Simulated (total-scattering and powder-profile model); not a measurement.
# How small crystallites broaden the lines of AlV₃

AlV₃ (space group Cmmm, No. 65), a = 3.087 Å, b = 4.288 Å and c = 8.471 Å (computed by DFT). The lines were simulated for Cu Kα₁ radiation with everything equal but the crystallites: large ones, ones of 100 nm and 8 nm, and ones with a microstrain of 0.4 %. The left panel shows the shape that the simulation gives one line, without its neighbours; the right one shows the widths of all lines.

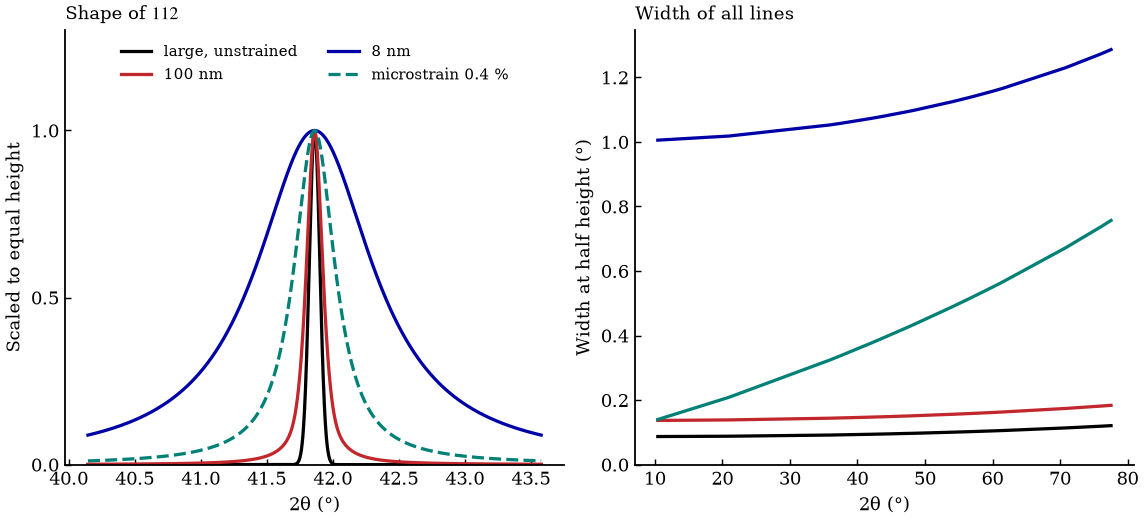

(112) at 41.9° is 0.094° wide for large, unstrained crystallites, which is the instrument's share, and 1.072° for crystallites of 8 nm. Scherrer's formula D = 0.9λ/(β cos θ), with the difference of 0.978° as β, gives 8.7 nm against the 8 nm put in; the two widths don't simply add, since the instrument's part is Gaussian and that of the size Lorentzian. Microstrain, a spread of the lattice constants, broadens lines by 4ε tan θ and so acts most at high angles (0.140° to 0.757° wide over this range at 0.4 %), while the size broadens them by 1/cos θ, nearly evenly at low angles. That difference tells the two apart. The structure is taken as given: this run doesn't tell whether it is the form that the compound takes at room conditions.
